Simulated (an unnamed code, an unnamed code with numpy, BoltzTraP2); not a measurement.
# BaC2: polar coupling, polarons and model mobilities

Wanted: Fröhlich constants, polaron energies and a first estimate of mobilities in BaC2. The cell was relaxed beforehand at this level; its volume lies 7.0 % under that of the starting entry.

Program: the unnamed code. Level of theory: DFT PBEsol, scalar-relativistic, plane waves, PAW. Results are calculated unless marked as measured.

### 1. The starting structure

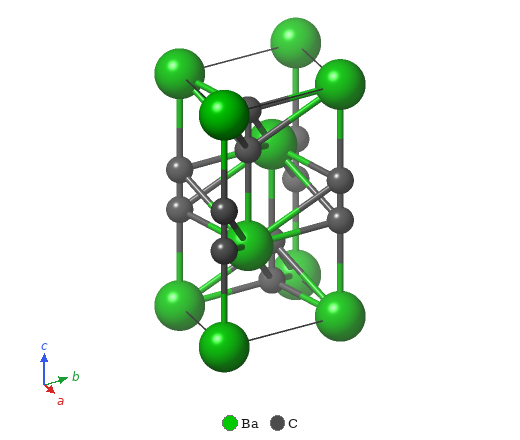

Start, viewed slightly off an axis; barium green, carbon dark grey. This picture shows the conventional cell, with its axes. Some periodic images of atoms are drawn too.

### 2. Tight relaxation

The runs that follow take small differences, which need a base closer to rest than an ordinary relaxation gives.

The input, input.yaml:

```yaml
crystal:
  lattice:
    - [2.542510341, 1.4679190298, 2.4535676714]
    - [-2.542510341, 1.4679190298, 2.4535676714]
    - [0.0, -2.9358380595, 2.4535676714]
  atoms:
    - { symbol: Ba, position: [1.0, 0.0, 0.0] }
    - { symbol: C, position: [0.5859399432, 0.5859399432, 0.5859399432] }
    - { symbol: C, position: [0.4140600568, 0.4140600568, 0.4140600568] }
kpoints:
  mp_grid: { grid: [9, 9, 9] }
hamiltonian:
  xc: pbesol
scf:
  occupations: { method: fixed }
output:
  forces: true
  stress: true
  eigenvalues: true
relax:
  adjacent_minimum: "off"
  f_tol: 0.001
  max_steps: 60
  cell: { stress_tol: 0.01 }
```

Run with:

```sh
$ dft run input.yaml --threads 2 --pin off --max-ram 5120MiB --backend cpu --events-out ev --progress --plain --runs-dir out
```

Numbers of over 12 decimals in the logs are rounded to 6 here.

Output:

```text
Engine: dft, aarch64-unknown-linux-gnu
Pseudopotentials: kind: paw
Pseudopotential: Ba, paw, valence charge 10, recommended cutoff 420 eV (normal), Ba.paw
Pseudopotential: C, paw, valence charge 4, recommended cutoff 420 eV (normal), C.paw
Functional definition: PBEsol
  exchange = pbesol_x
  correlation = pbesol_c
Crystal: 3 atoms, lattice volume = 54.943 Å³
[...]
F+E_penalty+E_count = -6355.44157190 eV   max|allowed force component| = 4.306e-4 eV/Å   (the final SCF, on the basis selected at the relaxed cell)
  cell:  # Å, volume = 54.9150 Å³
    - [2.541696, 1.467449, 2.453881]
    - [-2.541696, 1.467449, 2.453881]
    - [0, -2.934897, 2.453881]
  atoms:
    - { symbol: Ba, position: [1.0, 5.551115123125783e-17, 0.0] }
    - { symbol: C, position: [0.585928, 0.585928, 0.585928] }
    - { symbol: C, position: [0.414072, 0.414072, 0.414072] }
[key lines of the parts left out:]
SCF converged after 7 iterations
Free energy (F): -6355.441572 eV
Fermi energy:    7.574382 eV
P = ⅓ Tr σ = -0.0011 GPa (-0.011 kbar)
```

It took 7.7 s on 2 threads of Arm Neoverse V2, shared host; peak memory 0.36 GiB.

Little changed from the start: no atom moved by 0.005 Å and no cell edge by 0.1 %.

Numbers from this step:

* free energy: -6355.4416 eV
* pressure: -0.001080 GPa
* energy per atom: -2118.4805 eV
* volume per atom: 18.31 Å³
* VBM k: 0.4444, 0.4444, -0.4444
* CBM k: 0, 0, 0
* gap on the ground-state mesh: 1.216 eV
* direct gap on the ground-state mesh: 2.038 eV

### 3. Effective masses

The curvature is taken from levels at small steps around each extremum, in 13 directions and at two step lengths.

The input, input.yaml:

```yaml
crystal:
  lattice:
    - [2.5416956291, 1.4674486557, 2.4538814768]
    - [-2.5416956291, 1.4674486557, 2.4538814768]
    - [0.0, -2.9348973113, 2.4538814769]
  atoms:
    - { symbol: Ba, position: [1.0, 0.0, 0.0] }
    - { symbol: C, position: [0.5859284659, 0.5859284659, 0.5859284659] }
    - { symbol: C, position: [0.4140715341, 0.4140715341, 0.4140715341] }
kpoints:
  mp_grid: { grid: [9, 9, 9] }
hamiltonian:
  xc: pbesol
scf:
  occupations: { method: gaussian, width: 0.01 }
  n_extra_bands: 9
output:
  eigenvalues: true
  eigenstates:
    kpoints:
      - [0.0, 0.0, 0.0]
      - [0.003236187, -0.003236187, 0.0]
      - [0.001868414, 0.001868414, -0.003736827]
      - [0.003124379, 0.003124379, 0.003124379]
      - [0.003609498, -0.000967162, -0.002642336]
      - [0.000967162, -0.003609498, 0.002642336]
      - [0.0044976, -7.9061e-05, 0.00220927]
      - [7.9061e-05, -0.0044976, -0.00220927]
      [... 98 more points cut here ...]
checkpoint:
  read: start.run
  write: ck
  compress: false
  write_wavefunctions: false
  write_every: 100000
```

Output:

```text
Warning: checkpoint.read: basis.xc_grid differs: saved 2, current 1 (points along each axis for each point of the dense box; where the key is left out runs that use forces, runs that use the stress, dielectric runs by a finite field, finite-displacement phonons, runs of phonons.displacement_patterns under a GGA or a meta-GGA, phonons by method: dfpt, dielectric runs by the response, runs on support functions, runs on [...]
[...]
--- Band table (eV; the first three rows and the last of 85) ---
  k-point 0: bands = [... 5 lower, 5.1037, 5.4408, 6.7522, 6.7522, 8.7903, 8.7903, 12.8665, 12.8665, ... 5 higher]
  k-point 1: bands = [... 5 lower, 4.7380, 5.6037, 6.6723, 6.7231, 8.9045, 9.2572, 12.7691, 13.0168, ... 5 higher]
  k-point 2: bands = [... 5 lower, 4.1479, 5.7021, 6.4759, 6.7474, 9.2343, 10.3719, 12.4915, 13.3678, ... 5 higher]
  k-point 84: bands = [... 5 lower, 2.6300, 4.4204, 4.5037, 7.5744, 13.5442, 14.0523, 14.7141, 15.1061, ... 5 higher]
[key lines of the parts left out:]
SCF converged after 7 iterations
Free energy (F): -6355.441593 eV
Fermi energy:    8.182412 eV
```

Elapsed: 4.1 s, on 2 threads; peak memory 0.35 GiB.

This step gave:

- gap: 1.182 eV
- least direct gap at the extrema: 2.038 eV

Principal masses from central differences at 0.008 and 0.03 1/Å; none where several bands meet, where no mass tensor could be fitted or where the gap at the point is too small for a parabola. Band extrema:

```
      band  point    k1    k2    k3  valleys in the zone  degeneracy  E - E_VBM (eV)  direct gap there (eV)  m1 (m_e)  m2 (m_e)  m3 (m_e)  DOS mass of one valley (m_e)  conductivity mass (m_e)  non-parabolicity (1/eV)
conduction      Γ     0     0     0                    1           2           1.182                  2.038         -         -         -                             -                        -                        -
   valence      T  -0.5  -0.5  -0.5                    1           1               0                    6.6     0.479      5.36      5.37                           2.4                     1.22                        -
```

The refined gap is 1.182 eV, 34 meV under the value on the ground-state mesh, which misses an extremum. Spin–orbit coupling is left out, and with these heavy atoms it can move the edges and change the masses.

### 4. Deformation potentials

Levels of different cells share no zero. Differences between bands need none; single edges are taken against the potential at the nuclei.

This step: DFT PBEsol, scalar-relativistic, plane waves, PAW (unnamed code with numpy post-processing).

Numbers from this step:

```
modulus for uniform scaling (Voigt)     : 54.6 GPa
conduction volume potential             : 4.022 eV, from the electrostatic potential at the nuclei
valence volume potential                : 0.913 eV, from the electrostatic potential at the nuclei
longitudinal constants                  : 86.2, 86.2, 127.9 GPa, along x, y and z of the run's Cartesian frame, ions relaxed
effective acoustic potentials           : 4.83, 0.91 eV, electrons and holes, as the scattering model takes them: the volume part, with a shear part where a uniaxial potential or b and d were obtained; below cubic symmetry the r.m.s. over the strain directions that were run, each counted once
bulk modulus                            : 52.7 GPa
volume deformation potential of the gap : 3.109 eV, dE_gap/dlnV
pressure coefficient of the gap         : -51.6 meV/GPa
```

Central differences at +-0.005; hydro per unit volume strain; mean over a degenerate set; potential at the nuclei: smooth potential under a Gaussian of 0.2 Å, mean over atoms; neither reference gives absolute potentials. Deformation, by row:

| strain | band | point | kx (Å⁻¹) | ky (Å⁻¹) | kz (Å⁻¹) | dE/d(strain), from the electrostatic potential at the nuclei (eV) | the same from the deepest semicore band (eV) | lowest branch less the mean (eV) | highest branch less the mean (eV) |
| --- | --- | --- | --- | --- | --- | --- | --- | --- | --- |
| hydro | conduction | Γ | 0 | 0 | 0 | 4.022 | - | 0 | 0 |
| hydro | valence | T | 0 | 0 | -1.28 | 0.913 | - | - | - |
| xx | conduction | Γ | 0 | 0 | 0 | 3.006 | - | -0.89 | 0.89 |
| xx | valence | T | 0 | 0 | -1.28 | 0.96 | - | - | - |
| zz | conduction | Γ | 0 | 0 | 0 | 6.072 | - | 0 | 0 |
| zz | valence | T | 0 | 0 | -1.28 | 0.867 | - | - | - |

One per cent more volume, by uniform scaling, moves the gap of 1.18 eV by +31 meV.

### 5. Linear response at Γ

The response to fields and displacements at Γ gives ε∞, the Born charges and the optical modes.

This step: DFT PBEsol, scalar-relativistic, plane waves, PAW (unnamed code).

input.yaml, the sections that differ from step 3:

```yaml
scf:
  occupations: { method: fixed }
output:
  eigenvalues: true
phonons:
  method: dfpt
  dielectric: true
  rigid_motions: translations
# crystal, kpoints, hamiltonian: as in step 3
# checkpoint: removed
```

Output:

```text
[...]
Crystal: 3 atoms, lattice volume = 54.915 Å³
Basis set: ecut = 420 eV, 1083 PW (Γ), exchange–correlation on 54×54×54 points (8 copies of the dense FFT grid, shifted against one another)
Bands: 13, of which v1, the nominal top of the filled ones, is band 9 counted from 1 (8 counted from 0)
Symmetry: 12 space group operations
k-points: 205 of 729 (irreducible under 2 space group operations, time reversal used)
[...]
optical modes at Γ + LO–TO along q̂ = [1.0000, 0.0000, 0.0000]:
      ω (cm⁻¹)  modes    IR ((D/Å)²/amu)
[...]
optical modes at Γ + LO–TO along q̂ = [0.0000, 1.0000, 0.0000]:
      ω (cm⁻¹)  modes    IR ((D/Å)²/amu)
[...]
optical modes at Γ + LO–TO along q̂ = [0.0000, 0.0000, 1.0000]:
      ω (cm⁻¹)  modes    IR ((D/Å)²/amu)
        168.51      2            17.6330
        290.71      1             8.0861
        299.82      2             0.0000
       1823.68      1             0.0000
[key lines of the parts left out:]
SCF converged after 8 iterations
Free energy (F): -6355.441572 eV
Fermi energy:    7.574380 eV
```

Wall time 66 s (2 threads); peak memory 0.87 GiB; 2.1 min of CPU time.

Numbers from this step:

```yaml
point_group: -3m
```

ε∞:

```
4.70 0.00 0.00
0.00 4.70 0.00
0.00 0.00 5.46
```

ε₀ (ions relaxed, fixed cell):

```
16.76  0.00  0.00
 0.00 16.76  0.00
 0.00  0.00 17.09
```

Born charge (rows field, columns displacement) (e), principal values of the symmetric part by kind of site:

| atom | atoms with these values | low | middle | high | mean |
| --- | --- | --- | --- | --- | --- |
| Ba1 | 1 | 2.68 | 2.80 | 2.80 | 2.76 |
| C2 | 2 | -1.40 | -1.40 | -1.34 | -1.38 |

In full for Ba1:

```
2.80 0.00 0.00
0.00 2.80 0.00
0.00 0.00 2.68
```

Transverse modes. Lines of the infrared spectrum (strongest = 100):

```
position (cm⁻¹)  label  IR intensity ((D/A)^2/amu), degenerate modes summed, relative
            164    A2u                                                             46
            168     Eu                                                            100
            300     Eg                                                            0.0
           1824    A1g                                                            0.0
```

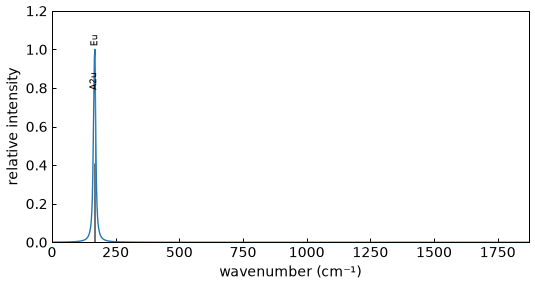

The infrared spectrum, broadened with Lorentzians of width 8 cm⁻¹; bars mark the lines.

No LO-TO term; unit eigenvectors of the mass-weighted matrix. The modes at Γ (shares of kinetic energy by element, %):

```
mode  frequency (cm⁻¹)  symmetry  Ba %  C %
   1               0.0         -    85   15
   2               0.0         -    85   15
   3               0.0         -    85   15
   4             164.3       A2u    15   85
   5             168.5        Eu    15   85
   6             168.5        Eu    15   85
   7             299.8        Eg     0  100
   8             299.8        Eg     0  100
   9            1823.7       A1g     0  100
```

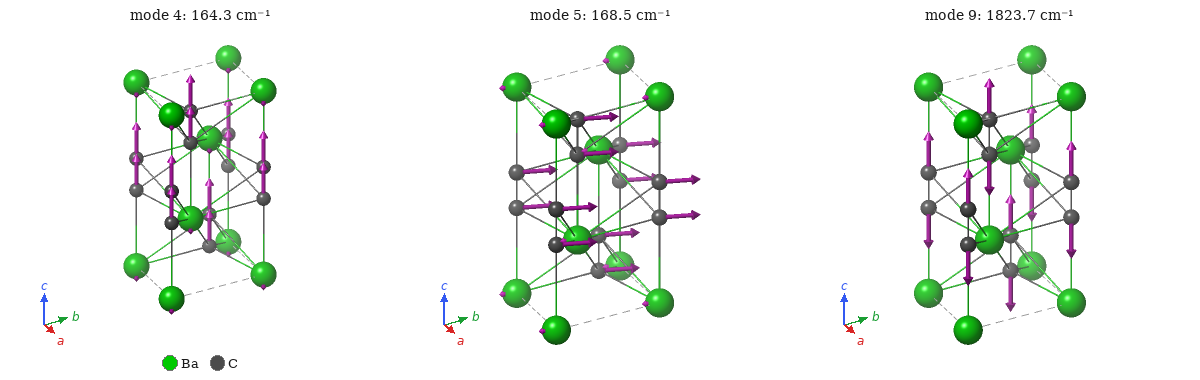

Displacement patterns of modes 4, 5 and 9 at Γ; arrows are exaggerated. Some periodic images of atoms are drawn too.

The ions raise the dielectric constant from 4.95 to 16.9, as means over the axes. At Γ itself the modes leave out the LO-TO term; with it the longitudinal polar modes lie above their transverse partners.

### 6. Polaron and mobility models

The masses and dielectric data now enter closed formulas: Feynman's polaron for polar coupling, and, with the potentials and the stiffness, relaxation times for acoustic, polar and impurity scattering.

This step: DFT PBEsol, scalar-relativistic, plane waves, PAW (unnamed code with numpy post-processing).

Numbers from this step:

| Quantity | Value |
| --- | --- |
| electron hydrogenic level | 23.1 meV, effective-mass donor or acceptor, conductivity mass and static constant |
| electron bohr radius | 18.5 Å |

Parabolic valleys; elastic rates added, polar scattering with in-scattering (Rode's ladder). Electrons at 300 K, model:

```
n = N_ionised (cm^-3)  mobility (cm²/Vs)  |S| (uV/K)  conductivity (S/cm)  power factor (uW/cm K²)
              1.00e15               48.7        1030              0.00781                  0.00828
              1.00e16               48.6         832               0.0779                   0.0538
              1.00e17               47.8         634                0.766                    0.308
              1.00e18               44.5         441                 7.13                     1.39
              1.00e19                 38         257                 60.9                     4.02
              1.00e20               36.1         108                  579                     6.76
```

Isotropic Froehlich model, one effective LO mode; binding, v, w, mass and radius near 0 K, while the mobility takes v and w at 300 K. Polarons, by row:

```csv
carrier,Froehlich alpha,alpha hw (meV),Feynman binding energy (meV),v,w,model mass v²/w² (band masses),radius (Å),Hellwarth mobility at 300 K (cm²/Vs)
electron,1.98,76,78.5,3.2,2.67,1.43,23.9,25.9
hole,4.16,160,171,3.69,2.27,2.63,7.37,2.78
```

300 K, model. Table of mobility, electron, mobility by carriers:

| carriers (cm^-3) | mobility, electron, mobility (cm²/Vs) |
| --- | --- |
| 1.0e15 | 48.7 |
| 1.0e16 | 48.6 |
| 1.0e17 | 47.8 |
| 1.0e18 | 44.5 |
| 1.0e19 | 38 |
| 1.0e20 | 36.1 |

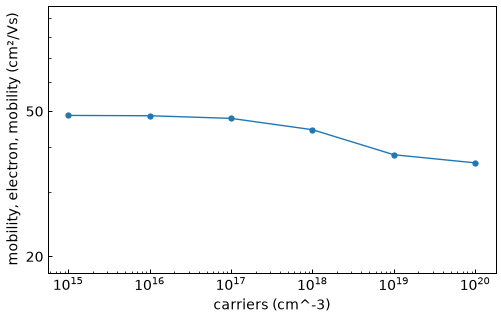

Mobility, electron, mobility against carriers.

Models at n = N_ionised = 1e16 cm^-3; no intervalley or optical deformation scattering. Electron mobility against temperature; values in cm²/Vs:

```
temperature (K)  Hellwarth polaron  acoustic  polar optical  impurity  total
            100                252      7010           1520     23000   1080
            150               77.4      3820            300     37400    267
            200               44.3      2480            125     53200    117
            300               25.9      1350           50.7     88200   48.6
            400               19.9       877           32.9     1.3e5   31.6
            500               16.9       627           25.8     1.7e5   24.6
            700               13.8       379           19.7     2.6e5   18.5
```

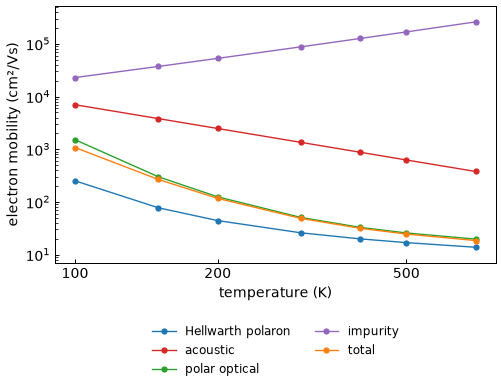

Electron mobility, plotted against temperature.

Models at n = N_ionised = 1e16 cm^-3; no intervalley or optical deformation scattering. Table of hole mobility, Hellwarth polaron by temperature:

```csv
temperature (K),"hole mobility, Hellwarth polaron (cm²/Vs)"
100,26.2
150,7.95
200,4.55
300,2.78
400,2.25
500,2.01
700,1.76
```

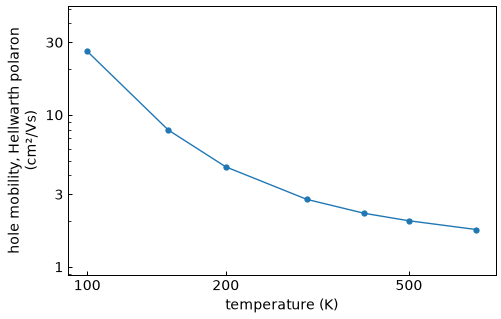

Hole mobility, Hellwarth polaron against temperature.

Formulas: α = (e²/4πε₀ħ)(1/ε∞ − 1/ε₀)√(m/2ħω) with the density-of-states mass of one valley; Feynman's variational v and w at temperature (Ōsaka), with Hellwarth's mobility on the conductivity mass; acoustic rate ∝ D² kT g(E)/C; Brooks–Herring impurities; elastic rates added at each energy, and the polar term solved with its in-scattering on Rode's ladder of energies E ± ħω; hydrogenic level 13.6 eV · m/ε₀² on the conductivity mass. The relaxation-time rows were computed again from the same inputs, since a first pass had left out the in-scattering and read low.

The models took:

| Property | Result |
| --- | --- |
| masses from | DFT PBEsol, scalar-relativistic, plane waves, PAW  |
| coupling from | DFT PBEsol, scalar-relativistic, plane waves, PAW  |
| ε∞ | 4.951  |
| ε static | 16.87  |
| LO energy | 38.32 meV, effective (Hellwarth-Biaggio B) |
| longitudinal modulus | 100.1 GPa |
| potential reference | electrostatic potential at the nuclei  |
| electron DOS mass | 0.544 m_e, one valley and band |
| electron conductivity mass | 0.484 m_e |
| electron valleys or bands | 2  |
| electron deformation potential | 4.83 eV (0.5 at least) |
| hole DOS mass | 2.4 m_e, one valley and band |
| hole conductivity mass | 1.22 m_e |
| hole valleys or bands | 1  |

### 7. Summary of results

* electron polaron: α = 1.98, binding 78.5 meV, Hellwarth mobility (polar modes) 25.9 cm²/Vs at 300 K
* hole polaron: α = 4.16, binding 171 meV, Hellwarth mobility (polar modes) 2.78 cm²/Vs at 300 K
* electron mobility, model, 300 K, 1e17 cm⁻³: 47.8 cm²/Vs
* electron hydrogenic level: 23.1 meV, effective-mass donor or acceptor, conductivity mass and static constant
* electron bohr radius: 18.5 Å

What this shows: The relaxation-time mobilities include in-scattering, computed again from the inputs after a first pass without it. Both carriers couple with intermediate strength, and form large polarons of raised mass. No relaxation-time mobility is given for the hole: its polar coupling is too strong for a scattering picture. The continuum model cannot tell whether a carrier traps itself on a few atoms, as holes do in many halides and oxides. Two models stand side by side: the polaron model dresses the carrier and counts polar modes alone, while the relaxation-time model keeps the bare mass and adds acoustic and impurity scattering, so their mobilities need not agree. Hellwarth's formula also reads low where kT is well under the phonon energy, by about 3kT/2ħω. For electrons at 300 K and 1e16 cm⁻³ the polar optical scattering limits the model's mobility. The pressure coefficient in the table follows from the strain along each axis, since pressure strains this cell unevenly. The masses differ strongly by direction, which one averaged mobility hides. These are closed-form models on parabolic, isotropic bands, good for trends. They leave out intervalley, optical deformation and piezoelectric scattering, so where polar coupling is weak the mobilities can be several times too high, for holes up to ten times. Semilocal functionals usually give gaps that are too small, and light masses that are too light along with them. Spin–orbit coupling is left out, which can shift and split bands of the heavier elements. Below cubic symmetry pressure strains the axes unequally, so the pressure coefficient is built from the potentials along the axes and differs from −a/B.

[Launcher and loader lines and one remark on files are left out of these logs.]

[Logs are printed without paths, hosts, clocks, repeated set-up lines and the standing remarks that a program may print on its own settings, such as how far it seeks lower states.]

[Hosts, paths, dates, database ids (printed as entryN), source tags and the programs' standing remarks are cut or masked in the printed files.]
